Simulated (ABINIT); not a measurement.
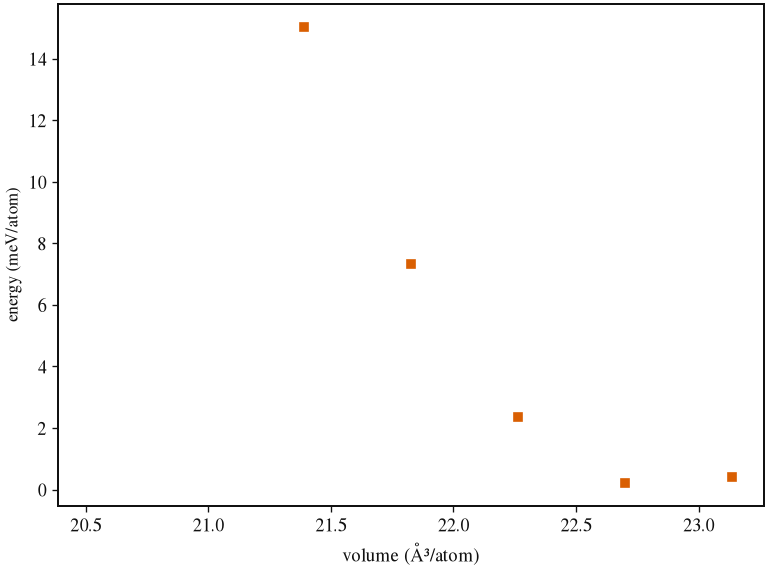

The figure shows the energy against volume for Cd, space group Fm-3m (No. 225).

Cell as given: a = 3.137 Å, b = 3.137 Å, c = 3.137 Å, α = 60.00°, β = 60.00°, γ = 60.00°; 1 atom.

Computed with ABINIT 10.8.3: plane-wave DFT, no spin polarisation; energies at scaled volumes of the given cell, shape and fractions fixed, counted from the fit's minimum, third-order Birch-Murnaghan fit. Level: PBE.

k mesh 10×10×10; occupations Fermi–Dirac; smearing width 0.05 eV; potentials JTH PAW PBE v2.0; wave cutoff 462.6 eV; program settings ecut fine grid 925.187 eV.

The points at volume 20.52 Å³/atom and 20.95 Å³/atom are left out of the plot. What values does the calculation give there?

```
volume (Å³/atom)  energy (meV/atom)
           20.52              40.85
           20.95              26.20
```

Limits of the calculation: pressures at fixed basis lie under the slope of the energies; the cutoff is too low for a sound stress, which is left out.

Time and hardware: the PBE equation of state behind this took 49 s of wall time on one thread of Arm Neoverse V1. Launch command: `abinit run.abi > log 2>&1`. The host was shared, so the time is rough.
